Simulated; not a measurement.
## Al (fcc) as a reference phase

Aim: the relaxed structure and energy per atom of Al (fcc), a reference for formation energies.

Program: an electronic-structure code. Level of theory: plane-wave PAW DFT, r2SCAN; relaxation of a reference phase for chemical potentials; PAW set soft_1. Results are calculated unless marked as measured.

### 1. The structure

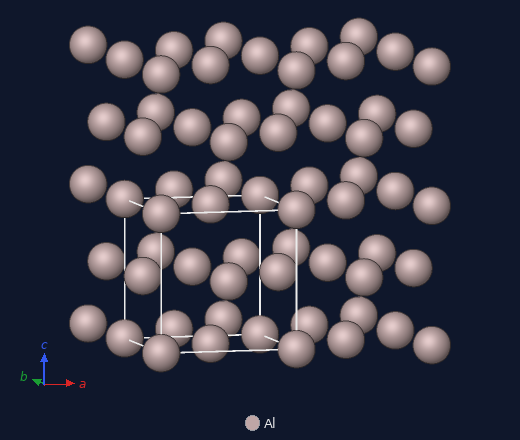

The cell as given, slightly off an axis (aluminium light grey). 2×2×2 cells are drawn. This picture shows the conventional cell, with its axes. Some periodic images of atoms are drawn too.

As a file:

```cif
data_structure
_symmetry_space_group_name_H-M 'P 1'
_symmetry_Int_Tables_number 1
_cell_length_a 2.8635
_cell_length_b 2.8635
_cell_length_c 2.8635
_cell_angle_alpha 60.000
_cell_angle_beta 60.000
_cell_angle_gamma 60.000
_cell_volume 16.60
loop_
_atom_site_label
_atom_site_type_symbol
_atom_site_fract_x
_atom_site_fract_y
_atom_site_fract_z
_atom_site_occupancy
Al1 Al 0.00000 0.00000 0.00000 1
```

### 2. Reference phase

Cell and atoms are relaxed together, until forces and stress fall under their thresholds.

r2scan/input.yaml

```yaml
crystal:
  lattice:
    - [0.0, 2.02479, 2.02479]
    - [2.02479, 0.0, 2.02479]
    - [2.02479, 2.02479, 0.0]
  atoms:
    - { symbol: Al, position: [0.0, 0.0, 0.0] }
basis:
  ecutwfc: 500
  xc_grid: 2
hamiltonian:
  xc: r2scan
  pseudopotentials: { kind: paw, paw: { folder: soft_1 } }
kpoints:
  mp_grid: { grid: [16, 16, 16] }
scf:
  occupations: { method: fermi_dirac, width: 0.05 }
  max_iter: 150
output:
  forces: true
  stress: true
relax:
  f_tol: 0.01
  max_steps: 60
  cell: {}
checkpoint:
  write: "../r2scan.run"
  compress: false
  write_wavefunctions: false
  write_every: 100000
```

Run with:

```sh
$ dft run input.yaml --threads 2 --pin off --max-ram 7536MiB --backend cpu --events-out ev --progress --plain --runs-dir out
```

Numbers of over 12 decimals in the logs are rounded to 6 here.

The log of the run:

```text
[... repeated set-up lines and file paths are left out, and long positions are rounded to six places ...]
Engine: dft, aarch64-unknown-linux-gnu
Pseudopotentials: kind: paw
Pseudopotential: Al, paw, valence charge 3, recommended cutoff 500 eV (meta_gga), soft_1/Al.paw
Functional definition: r2SCAN
  parameter k0 = 0.174
  parameter k1 = 0.065
  parameter a1 = 4.9479
  exchange = r2scan_x(k0 = k0, k1 = k1, a1 = a1)
  correlation = r2scan_c
Crystal: 1 atoms, lattice volume = 16.602 Å³
Basis set: ecut = 500 eV, 411 PW (Γ), exchange–correlation on 48×48×48 points (8 copies of the dense FFT grid, shifted against one another)
Bands: 6, of which v1, the nominal top of the filled ones, is band 2 counted from 1 (1 counted from 0)
Symmetry: 48 space group operations
Space group: Fm-3m (ITA 225), of the structure as read, at distance tolerance 2.6e-5 Å
k-points: 145 of 4096
Non-local potential: Al, projectors of the file, l = 0: 2, l = 1: 2, l = 2: 1
PAW form: soft (Blöchl's): semilocal exchange-correlation on the pseudo side does not see the compensation charge
PAW frozen core: Al, regenerated for the run's functional (the file was generated under x = pbe(κ = 0.804, μ = 0.219515), c = pbe(β = 0.066725))
PAW one-centre angular grid: Al, 302 points (default); XC on 160 Gauss nodes
Initial density: superposition of atomic densities (chi_scale 0.1, normalization cell)
Initial wavefunctions: pseudopotential atomic-orbital guess
Functional: x = r2scan, c = r2scan; τ floored in thin density (d = 2e-4 eV/Å³)
SCF iter   1: F=—  HF=-540.395525 eV  |F-HF|=—  |Δ(HF+E_count)|=         —  Δρ=2.47e-2  dr2=1.10e-1  dr2_τ=3.64e-3  ethr=3.10e-3  ⟨swp⟩=4.3  Hψ=7551  notcnv=0
preconditioner: auto → none  [metal: Δε(μ)=0.067 eV  Ē_g=14.124 eV  σ=0.050 eV  W_gap=0.32  n_scr=0 (ndim 8)  ℏωp=15.8 eV  f_vac=0.000  D(μ)=0.25/eV (n_scr^D=0)]
SCF iter   2: F=—  HF=-540.404633 eV  |F-HF|=—  |Δ(HF+E_count)|=   9.11e-3  Δρ=1.29e-2  dr2=2.99e-2  dr2_τ=9.75e-5  ethr=3.10e-3  ⟨swp⟩=2.0  Hψ=2476  notcnv=0  defer=53
SCF iter   3: F=—  HF=-540.411452 eV  |F-HF|=—  |Δ(HF+E_count)|=   6.82e-3  Δρ=5.35e-4  dr2=4.34e-5  dr2_τ=7.68e-7  ethr=9.96e-4  ⟨swp⟩=2.4  Hψ=1483  notcnv=0  defer=57
SCF iter   4: F=—  HF=-540.411455 eV  |F-HF|=—  |Δ(HF+E_count)|=   3.65e-6  Δρ=9.34e-5  dr2=6.05e-7  dr2_τ=4.29e-8  ethr=1.45e-6  ⟨swp⟩=1.9  Hψ=948  notcnv=0  defer=57
SCF iter   5: F=-540.411457 eV  HF=-540.411457 eV  |F-HF|=1.38e-9  |Δ(HF+E_count)|=   2.09e-6  Δρ=1.41e-5  dr2=3.55e-8  dr2_τ=1.34e-10  ethr=3.33e-9  ⟨swp⟩=4.0  Hψ=1902  notcnv=0
SCF 1 converged in 5 iterations: F = -540.411457 eV  dr2 = 3.55e-8
  greatest PAW one-centre occupation: 0.438 electrons in one spin orbital (limit 2), on the Al atom at site 0 (counted from 0), in its partial waves of l = 0
relax step   1: F+E_penalty+E_count = -540.41145748 eV  Δ(F+E_penalty+E_count) = +0.000e0 eV  max|allowed force component| = 0.000e0 eV/Å  Δτ_max = 0.0000 Å  P = -3.577 GPa  Ω = 16.602 Å³  (5 SCF iters, dr2 threshold 1.00e-7 eV, accepted)
[... the SCF cycles and remarks between the steps are left out from here to the last step ...]
relax step   2: F+E_penalty+E_count = -540.41890968 eV  Δ(F+E_penalty+E_count) = -7.452e-3 eV  max|allowed force component| = 0.000e0 eV/Å  Δτ_max = 0.0000 Å  P = +1.057 GPa  Ω = 15.737 Å³  energy of the carried Pulay correction = +2.584e-5 eV  (5 SCF iters, dr2 threshold 1.00e-7 eV, accepted)
relax step   3: F+E_penalty+E_count = -540.41947432 eV  Δ(F+E_penalty+E_count) = -5.646e-4 eV  max|allowed force component| = 0.000e0 eV/Å  Δτ_max = 0.0000 Å  P = -0.079 GPa  Ω = 15.927 Å³  energy of the carried Pulay correction = +1.998e-5 eV  (4 SCF iters, dr2 threshold 1.00e-7 eV, accepted)
relax step   4: F+E_penalty+E_count = -540.41947810 eV  Δ(F+E_penalty+E_count) = -3.785e-6 eV  max|allowed force component| = 0.000e0 eV/Å  Δτ_max = 0.0000 Å  P = -0.002 GPa  Ω = 15.913 Å³  energy of the carried Pulay correction = +2.039e-5 eV  (3 SCF iters, dr2 threshold 1.57e-8 eV, accepted)
Initial wavefunctions: pseudopotential atomic-orbital guess (no wavefunctions were taken with the density)
iter 1 solved again at ethr=7.83e-10 eV; its pass at ethr=3.10e-3 eV (dr2=2.35e-8 eV) is discarded
SCF iter   1: F=—  HF=-540.419454 eV  |F-HF|=—  |Δ(HF+E_count)|=         —  Δρ=1.03e-5  dr2=2.34e-9  dr2_τ=3.03e-9  ethr=7.83e-10  ⟨swp⟩=3.3  Hψ=10616  notcnv=0
SCF iter   2: F=—  HF=-540.419454 eV  |F-HF|=—  |Δ(HF+E_count)|=   2.09e-8  Δρ=5.20e-6  dr2=5.31e-10  dr2_τ=8.09e-11  ethr=7.81e-11  ⟨swp⟩=2.0  Hψ=1086  notcnv=0
SCF iter   3: F=-540.419454 eV  HF=-540.419454 eV  |F-HF|=1.90e-11  |Δ(HF+E_count)|=   5.74e-9  Δρ=2.53e-7  dr2=2.26e-12  dr2_τ=2.26e-13  ethr=1.00e-12  ⟨swp⟩=3.3  Hψ=2876  notcnv=0
SCF 5 converged in 3 iterations: F = -540.419454 eV  dr2 = 2.26e-12
relax step   5: F+E_penalty+E_count = -540.41945426 eV  Δ(F+E_penalty+E_count) = +2.385e-5 eV  max|allowed force component| = 0.000e0 eV/Å  Δτ_max = 0.0000 Å  P = -0.000 GPa  Ω = 15.913 Å³  stress off target by 2.82e-4 GPa  SCF on the basis re-selected at this cell (its energy is not comparable with the rows above)  (3 SCF iters)
basis re-selected at this cell: Δ(F+E_penalty+E_count) = +2.385e-5 eV, ΔP = +0.001 GPa vs the last step (what re-selecting the basis moved, of the pressure what is left beyond the Pulay correction that the steps carried, after the strain that the cell walked [...]
SCF converged after 3 iterations
Free energy (F): -540.419454 eV
Harris-Foulkes:  -540.419454 eV  (|F-HF|=1.90e-11)
Internal energy: -540.417237 eV  (E = F + TS)
E sigma→0 (E₀):  -540.418346 eV
Entropy (-TS):   -0.002217 eV (-2.217 meV/atom)
Fermi energy:    8.378982 eV
--- Per-component energies (eV) ---
  E_band       = 10.572202
  E_kinetic    = 23.201058
  E_local      = 11.369329  (includes V_loc(G=0)·N_el)
  E_nonlocal   = 9.423865
  E_hartree    = 0.120277
  E_xc         = -35.176809
  E_vxc        = -31.592921  (∫ρ·V_xc dr)
  E_paw        = -474.887399  (= ΣΔE_a)
  E_vpaw       = -3.295777  (= ΣTr[D̂ρ^β])
  E_aug_tail   = 0.000000  (compensation charges beyond the density's cutoff)
  E_vtau       = 1.226091  (kinetic-family band-sum trace: ∫τ·v_τ [+ j·A + Jᵃ·Aᵃ] dr)
  E_ewald      = -74.407451
  E_core_change = -0.060108  (= ΣΔE_core)
  E_smearing   = -0.002217  (= −TS)
  E_closure    = 0.000000  (closes the sum)
  Σ components = -540.419454   (vs F -540.419454, Δ=0.00e0)
--- Forces (eV/Å), atoms counted from 1 ---
  atom   1  Al    -0.00000000    -0.00000000    -0.00000000
  max |Σ_I F_I| component: 1.64e-32 eV/Å
--- Stress (GPa, compression-positive) ---
       -0.000282       0.000000       0.000000
        0.000000      -0.000282       0.000000
        0.000000       0.000000      -0.000282
  P = ⅓ Tr σ = -0.0003 GPa (-0.003 kbar)
--- Relaxed structure (4 steps of the walk, 4 accepted, 1 SCFs on fresh bases) ---
  F+E_penalty+E_count = -540.41945426 eV   max|allowed force component| = 0.000e0 eV/Å   (the final SCF, on the basis selected at the relaxed cell)
  cell:  # Å, volume = 15.9134 Å³
    - [0, 1.996384, 1.996384]
    - [1.996384, 0, 1.996384]
    - [1.996384, 1.996384, 0]
  atoms:
    - { symbol: Al, position: [0.0, 0.0, 0.0] }
```

Elapsed: 10 s, on 2 threads of Arm Neoverse V2, shared host; peak memory 0.28 GiB; 7.6 s of CPU time.

Relaxation path:

```csv
step,energy less that of the first step (eV),largest force component (eV/Å),pressure (GPa),volume (Å³)
1,0.0000,0.0000,-3.58,16.60
2,-0.0075,0.0000,1.06,15.74
3,-0.0080,0.0000,-0.08,15.93
4,-0.0080,0.0000,0.00,15.91
5*,-0.0080,0.0000,0.00,15.91
```

Relaxation steps marked * repeat the geometry before them on a plane-wave basis chosen anew for their cell, so energy and pressure can jump there.

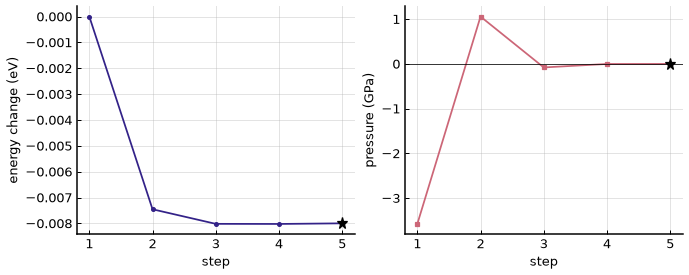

Energy and pressure along the relaxation. Stars mark steps on a basis chosen anew.

```csv
"conventional cell, symmetrised",before,after,change
a (Å),4.050,3.993,-1.4 %
b (Å),4.050,3.993,-1.4 %
c (Å),4.050,3.993,-1.4 %
volume (Å³/atom),16.60,15.91,-4.1 %
```

Final coordinates:

```cif
data_structure
_symmetry_space_group_name_H-M 'P 1'
_symmetry_Int_Tables_number 1
_cell_length_a 2.8233
_cell_length_b 2.8233
_cell_length_c 2.8233
_cell_angle_alpha 60.000
_cell_angle_beta 60.000
_cell_angle_gamma 60.000
_cell_volume 15.91
loop_
_atom_site_label
_atom_site_type_symbol
_atom_site_fract_x
_atom_site_fract_y
_atom_site_fract_z
_atom_site_occupancy
Al1 Al 0.00000 0.00000 0.00000 1
```

This step gave:

| Quantity | Value |
| --- | --- |
| energy per atom on the program's zero | -540.4183 eV |

The relaxation ends with a pressure of 0.00 GPa.

### 3. Results

```yaml
volume_per_atom_start_and_end: 16.60 and 15.91 Å³
cell_vectors_at_the_end_lengths: 2.823, 2.823, 2.823 Å
```

What this shows: The cell shrank by 4.1 % in volume. The energy per atom is on the program's own zero and has a meaning only in differences between runs alike.

[Logs are printed without paths, hosts, clocks, repeated set-up lines and the standing remarks that a program may print on its own settings, such as how far it seeks lower states.]

[Elemental Th, Pa, Ac and Ra were run at their measured lattice, without relaxation.]

[Hosts, paths, dates, database ids (printed as entryN), source tags and the programs' standing remarks are cut or masked in the printed files.]
